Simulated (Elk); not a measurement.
**Bands of ErBi in the lowest magnetic state tried**

How do the spin channels of ErBi fill?

Main program and level: Elk 11.2.3 (patched build); PBE; all-electron APW+lo, Dirac cores, scalar-relativistic bands.

### Step 1. Starting point

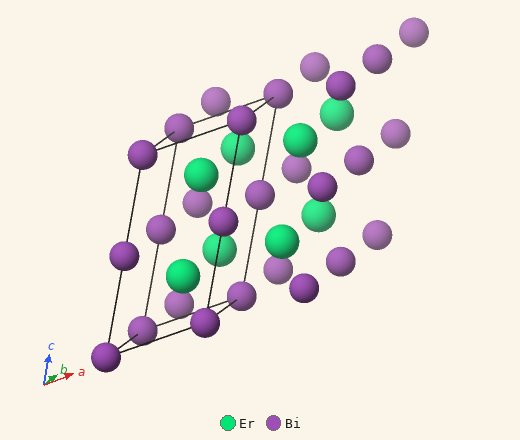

The starting structure, seen slightly off an axis (erbium green, bismuth purple). 2×2×1 cells are drawn. Some periodic images of atoms are drawn too.

### Step 2. The magnetic state

Bands and densities of states are read from a converged potential, so the magnetic state comes first.

This is the lowest of the starts that converged (antiferro q=(0,0,1/2) +-). Its cell is doubled, so bands are folded, the special points are those of the doubled cell and densities of states count per doubled cell.

Moments are seeded by fields in the spheres (the last three columns under atoms), set against the wanted direction and reduced each loop.

elk.in

```
tasks
  0

xctype
  20

reducebf
  0.6

epsengy
  1e-05

maxscl
  100

rgkmax
  7.0

nempty
  12

swidth
  0.003

lmaxi
  3

spinpol
  .true.

sppath
  './'

avec
  0.00000000000 5.84492290347 5.84492290347
  5.84492290347 0.00000000000 5.84492290347
  11.68984580694 11.68984580694 0.00000000000

atoms
  2
  'Er.in'
  2
  0.5000000000 0.5000000000 0.2500000000   0.000000 0.000000 -0.225000
  0.5000000000 0.5000000000 0.7500000000   0.000000 0.000000 0.225000
  'Bi.in'
  2
  0.0000000000 0.0000000000 0.0000000000   0.000000 0.000000 0.000000
  0.0000000000 0.0000000000 0.5000000000   0.000000 0.000000 0.000000

ngridk
  8 8 4
```

The run is started by

```bash
$ OMP_NUM_THREADS=2 elk
```

Numbers of over 12 decimals in the logs are rounded to 6 here.

What it wrote:

```text
Warning(gndstate): core states of species 2 leak from the muffin-tin :   0.6979819167E-03

--- INFO.OUT ---
┌─────────────────────────┐
│ Elk code version 11.2.3 │
└─────────────────────────┘

All units are atomic (Hartree, Bohr, etc.)

┌─────────────────────────────────────────────────┐
│ Ground-state run starting from atomic densities │
└─────────────────────────────────────────────────┘

Lattice vectors :
   0.000000000       5.844922903       5.844922903
   5.844922903       0.000000000       5.844922903
   11.68984581       11.68984581       0.000000000

Species : 1 (Er)
 parameters loaded from : Er.in
 name : erbium
 nuclear charge    :   -68.00000000
 electronic charge :    68.00000000
 atomic mass :    304894.5053
 muffin-tin radius :    2.800000000
 number of radial points in muffin-tin :   1393
 inner part over the whole radius :   0.9907126022E-02
 number on inner part of muffin-tin    :    998
 approximate nuclear radius :   0.9804943504E-04
 number of mesh points to nuclear radius :    515
 atomic positions (lattice), magnetic fields (Cartesian) :
  1 :   0.00000000  0.00000000  0.00000000    0.00000000  0.00000000 -0.22500000
  2 :   0.00000000  0.00000000  0.50000000    0.00000000  0.00000000  0.22500000

Species : 2 (Bi)
 parameters loaded from : Bi.in
 name : bismuth
 nuclear charge    :   -83.00000000
 electronic charge :    83.00000000
 atomic mass :    380947.9285
 muffin-tin radius :    2.800000000
 number of radial points in muffin-tin :   1393
 inner part over the whole radius :   0.9976520004E-02
 number on inner part of muffin-tin    :   1001
 approximate nuclear radius :   0.1052171418E-03
 number of mesh points to nuclear radius :    526
 atomic positions (lattice), magnetic fields (Cartesian) :
  1 :   0.50000000  0.50000000 -0.25000000    0.00000000  0.00000000  0.00000000
  2 :   0.50000000  0.50000000  0.25000000    0.00000000  0.00000000  0.00000000

Total number of atoms per unit cell :    4
Total muffin-tin volume :    367.8092903
 ratio of muffin-tin to unit cell volume :   0.4604965090

Spin treatment :
 spin-polarised
 global magnetic field (Cartesian) :    0.000000000       0.000000000       0.000000000
 collinear magnetisation in z-direction

Number of Bravais lattice symmetries :   12
Number of crystal symmetries         :   24
Crystal has inversion symmetry
Real symmetric eigensolver will be used

k-point grid :      8     8     4
k-point offset :    0.000000000       0.000000000       0.000000000
k-point set is reduced with full crystal symmetry group
Total number of k-points :       35

Muffin-tin radius times maximum |G+k| :    7.000000000
 using average radius
Maximum |G+k| for APW functions       :    2.500000000
Maximum (1/2)|G+k|²                   :    3.125000000
Maximum |G| for potential and density :    12.00000000
Constant for pseudocharge density :    8
 order of it for each species :   15  15
 order of it for pair densities of each species (exact exchange by exxq0 0: 15) :   10  10
Radial integration step length :    1

G-vector grid sizes :     32    32    64
Number of G-vectors :    23235

Maximum angular momentum used for
 APW functions            :    8
 outer part of muffin-tin :    6
 inner part of muffin-tin :    3

Number of empty states         :     48
Total number of valence states :    172
Total number of core states    :    228

Third-order local-orbitals added for an l without core states : T
Total number of local-orbitals :     98

Exchange-correlation functional :     20     0     0
 Perdew-Burke-Ernzerhof, Phys. Rev. Lett. 77, 3865 (1996)
 gradient requirement :    1
 generalised gradient approximation (GGA)

Smearing type :    3
 Fermi-Dirac
Smearing width :   0.3000000000E-02
Effective electronic temperature (K) :    947.3250744

Mixing type :    3
 Broyden mixing, J. Phys. A: Math. Gen. 17, L317 (1984)

Kohn-Sham potential initialised from atomic data

┌──────────────────────────────┐
│ Self-consistent loop started │
└──────────────────────────────┘

┌─────────────────┐
│ Loop number : 1 │
└─────────────────┘

Energies :
 Fermi                       :     0.270903
 sum of occupied eigenvalues :     -42822.400793560
 electron kinetic            :      79203.548919909
 core electron kinetic       :      78403.019321341
 Coulomb                     :     -147205.98303274
 Coulomb potential           :     -120747.65427387
 nuclear-nuclear             :     -5567.7741989336
 electron-nuclear            :     -162631.83201765
 Hartree                     :      20993.623183848
 Madelung                    :     -86832.155895801
 xc potential                :     -1277.0156589070
 xc effective B-field        :     -1.419980
 external B-field            :      0.000000
 exchange                    :     -1324.1830203224
 correlation                 :     -18.058528979051
 electron entropic           :    -0.55980813529082E-02
 total energy                :     -69344.681260211
 (external B-field energy excluded from total)

Density of states at Fermi energy :    192.0847305
 (states/Hartree/unit cell)

Estimated indirect band gap :   0.5106059517E-03
 from k-point 11 to k-point 28
Estimated direct band gap   :   0.3623592599E-02
 at k-point 13

Charges :
 core                        :    228.0000000
 valence                     :    74.00000000
 interstitial                :    10.56384007
 muffin-tins (core leakage)
  species : 1 (Er)
   atom 1                    :    63.29072319     (  0.2373069066E-05)
   atom 2                    :    63.29072319     (  0.2373069066E-05)
  species : 2 (Bi)
   atom 1                    :    82.42735677     (  0.7196200342E-03)
   atom 2                    :    82.42735677     (  0.7196200342E-03)
 total in muffin-tins        :    291.4361599
 total calculated charge     :    301.9980145
 total charge                :    302.0000000
 error                       :   0.1985499889E-02

Moments :
 interstitial                :   0.2211191695E-15
 muffin-tins
  species : 1 (Er)
   atom 1                    :    7.213460288
   atom 2                    :   -7.213460288
  species : 2 (Bi)
   atom 1                    :   0.4160692907E-21
   atom 2                    :   0.4160692907E-21
 total in muffin-tins        :   0.1776357672E-14
 total moment                :   0.1997476841E-14

[... earlier loops left out ...]

┌──────────────────┐
│ Loop number : 28 │
└──────────────────┘

Energies :
 Fermi                       :     0.219379
 sum of occupied eigenvalues :     -42810.031475281
 electron kinetic            :      79412.929511633
 core electron kinetic       :      78402.958314099
 Coulomb                     :     -147419.38426088
 Coulomb potential           :     -120448.47075154
 nuclear-nuclear             :     -5567.7741989336
 electron-nuclear            :     -163356.55085685
 Hartree                     :      21504.940794905
 Madelung                    :     -87195.148885108
 xc potential                :     -1774.2450000552
 xc effective B-field        :    -0.245235
 external B-field            :      0.000000
 exchange                    :     -1338.0260213710
 correlation                 :     -18.240469429803
 electron entropic           :    -0.10451438249009E-01
 total energy                :     -69362.731691485
 (external B-field energy excluded from total)

Density of states at Fermi energy :    361.9312264
 (states/Hartree/unit cell)

Estimated indirect band gap :   0.1055496592E-03
 from k-point 35 to k-point 22
Estimated direct band gap   :   0.6719309173E-03
 at k-point 23

Charges :
 core                        :    228.0000000
 valence                     :    74.00000000
 interstitial                :    6.389480557
 muffin-tins (core leakage)
  species : 1 (Er)
   atom 1                    :    66.23930989     (  0.1932381828E-05)
   atom 2                    :    66.23930989     (  0.1932381828E-05)
  species : 2 (Bi)
   atom 1                    :    81.56594983     (  0.6979819167E-03)
   atom 2                    :    81.56594983     (  0.6979819167E-03)
 total in muffin-tins        :    295.6105194
 total calculated charge     :    301.9981066
 total charge                :    302.0000000
 error                       :   0.1893373550E-02

Moments :
 interstitial                :   0.1162323083E-16
 muffin-tins
  species : 1 (Er)
   atom 1                    :    2.555797320
   atom 2                    :   -2.555797320
  species : 2 (Bi)
   atom 1                    :  -0.1878085925E-20
   atom 2                    :  -0.1878085925E-20
 total in muffin-tins        :   0.8881746635E-15
 total moment                :   0.8997978944E-15

┌──────────────────────────────┐
│ Self-consistent loop stopped │
└──────────────────────────────┘

Warning : core states of species 2 leak from the muffin-tin :   0.6979819167E-03

Wrote STATE.OUT
```

Elapsed: 13 min, on 2 threads of Arm Neoverse V1, shared host; peak memory 0.4 GiB; 25 min of CPU time.

Spin moment in the muffin-tin sphere by atom:

```
atom  spin moment in the muffin-tin sphere (μB)
 Er1                                       2.56
 Er2                                      -2.56
 Bi3                                       0.00
 Bi4                                       0.00
```

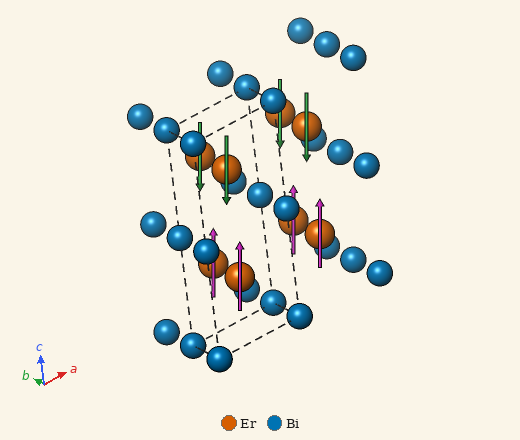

Spin moment in the muffin-tin sphere as arrows, the longest 2.56 μB. Up and down stand for the sign. Arrows give size and sign along the axis of quantisation, drawn up and down the page. The two directions have two colours. 2×2×1 cells are drawn. Some periodic images of atoms are drawn too.

Numbers from this step:

```
density of states at the Fermi level : 13.30 states/eV/cell
moment between the spheres           : 0 μB
magnetization                        : 0 μB
final state                          : antiferromagnetic
```

### Step 3. Bands and density of states

The potential is kept. Point names follow a standard table for this cell's lattice and can differ from other conventions. The density of states is interpolated from the levels on the mesh (so its value at the Fermi level can differ from the smeared one of the ground-state run), and the bands are solved anew along a path of special points.

elk.in, as its differences from that of step 2:

```diff
@@ -1,3 +1,7 @@
 tasks
-  0
+  10
+  20
+  15
+  33
+  73
 
@@ -42,4 +46,4 @@
   2
-  0.5000000000 0.5000000000 0.2500000000   0.000000 0.000000 -0.225000
-  0.5000000000 0.5000000000 0.7500000000   0.000000 0.000000 0.225000
+  0.5000000000 0.5000000000 0.2500000000   0.000000 0.000000 -0.000225
+  0.5000000000 0.5000000000 0.7500000000   0.000000 0.000000 0.000225
   'Bi.in'
@@ -51 +55,22 @@
   8 8 4
+
+wplot
+  300 60 1
+  -0.35000 0.25000
+
+plot1d
+  7 84
+  0.00000000 0.00000000 0.00000000
+  0.00000000 0.00000000 -0.50000000
+  0.31250000 0.62500000 0.12500000
+  0.31250000 0.68750000 0.50000000
+  0.50000000 0.50000000 0.50000000
+  0.00000000 0.00000000 0.00000000
+  0.34375000 0.68750000 0.68750000
+
+plot3d
+  0 0 0
+  1 0 0
+  0 1 0
+  0 0 1
+  22 22 44
```

The run is started by

```bash
$ OMP_NUM_THREADS=2 elk
```

What it wrote:

```text
┌─────────────────────────────────┐
│ Elk code version 11.2.3 started │
└─────────────────────────────────┘

Info(readinput): the functional depends on the density's gradient
 muffin-tin radial points multiplied by    2.00000
 (not where nrmtscf is given)

┌───────────────────┐
│ Current task : 10 │
└───────────────────┘

Info(findsymcrys): atomic basis shift (lattice) :
  0.5000000000      0.5000000000      0.7500000000
See GEOMETRY.OUT for new atomic positions

Info(writedos):
 Total density of states written to TDOS.OUT

 Partial density of states written to PDOS_Sss_Aaaaa.OUT
 for all species and atoms

 Spin-quantisation axis :    0.000000000       0.000000000       1.000000000

 Eigenvalues of a random matrix symmetrised with the site
 symmetries in the Yₗₘ basis written to ELMIREP.OUT for all
 species and atoms. Degenerate eigenvalues correspond to
 irreducible representations of each site symmetry group

 Interstitial density of states written to IDOS.OUT

 Fermi energy is at zero in plots

 DOS units are states/Hartree/unit cell

┌───────────────────┐
│ Current task : 20 │
└───────────────────┘

Info(bandstr):
 Band structure plot written to BAND.OUT

 Fermi energy is at zero in plot

 Vertex location lines written to BANDLINES.OUT

┌───────────────────┐
│ Current task : 15 │
└───────────────────┘

Info(writelsj):
 muffin-tin L, S and J expectation values written to LSJ.OUT

┌───────────────────┐
│ Current task : 33 │
└───────────────────┘

Info(rhoplot): 3D density plot written to RHO3D.OUT

┌───────────────────┐
│ Current task : 73 │
└───────────────────┘

Info(vecplot):
 3D magnetisation density written to MAG3D.OUT

┌──────────────────┐
│ Elk code stopped │
└──────────────────┘
```

Elapsed: 4 min, on 2 threads; peak memory 0.46 GiB.

The electronic bands at the labelled points (eV, zero at the Fermi level; # counts the bands kept):

```csv
point,up #15,up #16,up #17,up #18,down #15,down #16,down #17,down #18
Γ,-0.09,0.08,0.17,1.76,-0.09,0.08,0.17,1.76
T,-0.14,-0.14,0.02,0.09,-0.14,-0.14,0.02,0.09
H2,-0.51,-0.49,-0.10,0.04,-0.51,-0.49,-0.10,0.04
H0,-0.52,-0.45,-0.10,0.02,-0.52,-0.45,-0.10,0.02
L,-0.47,-0.27,-0.13,0.00,-0.47,-0.27,-0.13,0.00
Γ,-0.09,0.08,0.17,1.76,-0.09,0.08,0.17,1.76
S0,-0.52,-0.46,-0.13,0.01,-0.52,-0.46,-0.13,0.01
```

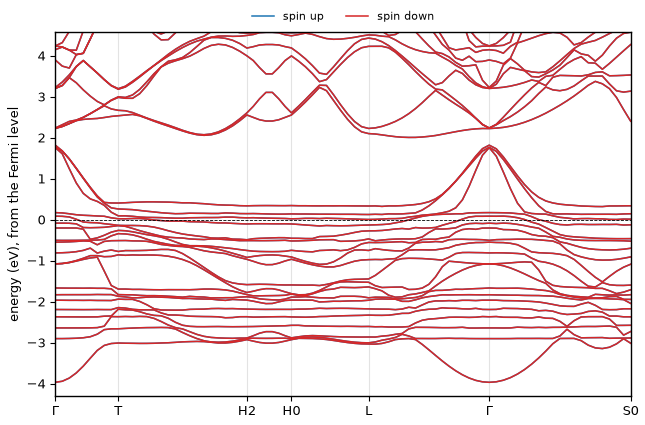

Electronic bands along the path; the two colours are the two spins.

The density of states has structure finer than the step of the table below, so its rows give means over 1 eV, whole bins alone (the curve runs from -9.52 to 6.75 eV). Peaks (eV: height): up = down -2.6: 7.91, -1.9: 10.4, -0.5: 8.63, 0.1: 8.99; Er1 f up -2.8: 4.49, -2.6: 5.39, -2.2: 5.44, -1.9: 9.30; Er1 f down -0.5: 7.10, 0.1: 8.03, 0.4: 4.64; Bi3 p up -3.2: 0.326, -2.6: 0.415, -1.7: 0.360, -1.0: 0.862; Bi3 p down -3.2: 0.326, -2.6: 0.415, -1.7: 0.360, -1.0: 0.862.

Table of density of states by energy, zero at the Fermi level; means over each step; values in states/eV/cell:

```
energy (eV)  up = down  Er1 f up  Er1 f down  Bi3 p up  Bi3 p down
         -5          0         0           0         0           0
         -4      0.115   0.00246      1.5e-4    0.0172      0.0172
         -3       3.38      1.99     0.00629     0.222       0.222
         -2       5.80      4.67      0.0228     0.192       0.192
         -1       4.71     0.262        1.96     0.491       0.491
          0       5.73    0.0221        4.78     0.173       0.173
          1      0.384   0.00330       0.141    0.0314      0.0314
          2      0.785   0.00436      0.0158    0.0273      0.0273
          3       1.58   0.00818      0.0143    0.0337      0.0336
          4       3.22   0.00774      0.0108    0.0435      0.0435
          5       2.79    0.0101      0.0143    0.0920      0.0921
          6       1.79   0.00861     0.00986    0.0486      0.0484
```

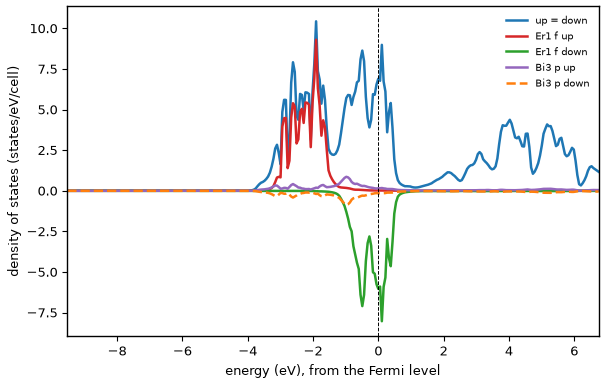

Density of states against energy. Down spins are drawn negative.

### Step 4. Summary of results

* state: antiferromagnetic
* largest moment: 2.56 μB

In words: Right at the Fermi level (the table gives means over its steps) the density of states is 6.9 states/eV a cell for spin up and 6.9 for spin down. Within the window shown, the centres of the Er1 f states of the two spins lie 2.0 eV apart, a rough measure of the splitting of the spins. The state is the lowest of the starts that converged. These are Kohn–Sham levels without spin–orbit coupling. Open f shells have many stationary orbital fillings, so the state need not be the lowest, and spin-only moments miss the orbital part. Without a U the functional spreads the 4f electrons too much, so the state and its energies are unreliable.

[Logs and program files are shortened in this print: banners, set-up blocks, solver, clock and traceback lines can be left out without a mark of their own.]

[Logs are printed without paths, hosts, clocks, repeated set-up lines and the standing remarks that a program may print on its own settings, such as how far it seeks lower states.]

[Hosts, paths, dates, database ids (printed as entryN), source tags and the programs' standing remarks are cut or masked in the printed files.]

[Where a cell is said to come from a database of computed structures, the database is the Materials Project.]
